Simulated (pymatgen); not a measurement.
# What a change of the lattice constants does to the lines of K₂NaMnF₆

K₂NaMnF₆ in the tetragonal space group I4/mmm, a = 5.880 Å and c = 8.729 Å (computed by DFT). Kinematic patterns for Ag Kα radiation (0.5609 Å), computed for this cell and for copies with all axes scaled by −1.0 % and +0.5 %.

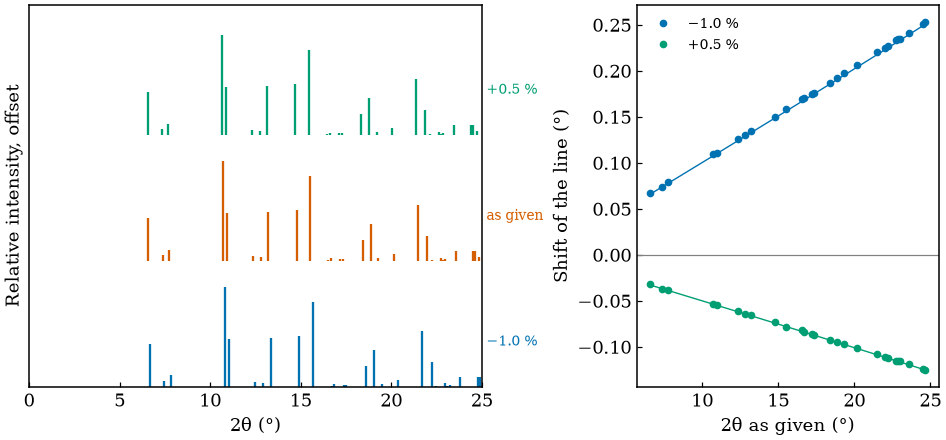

When every axis shrinks by 1.0 %, (101) at 6.59° moves by 0.07° and (420) at 24.63° by 0.25°. Differentiating Bragg's law gives Δ(2θ) = −2 tan θ · Δd/d (the curves on the right), so the same strain shifts lines at high angles most. That's why lattice constants are best taken from them. The run says nothing on whether this crystal structure is the stable one.

Run times and hardware (pymatgen, X-ray powder pattern, K2NaMnF6): 3 runs, 2.4 to 2.6 s each, on 1 thread of Intel Xeon 6975P-C (Granite Rapids), shared host.
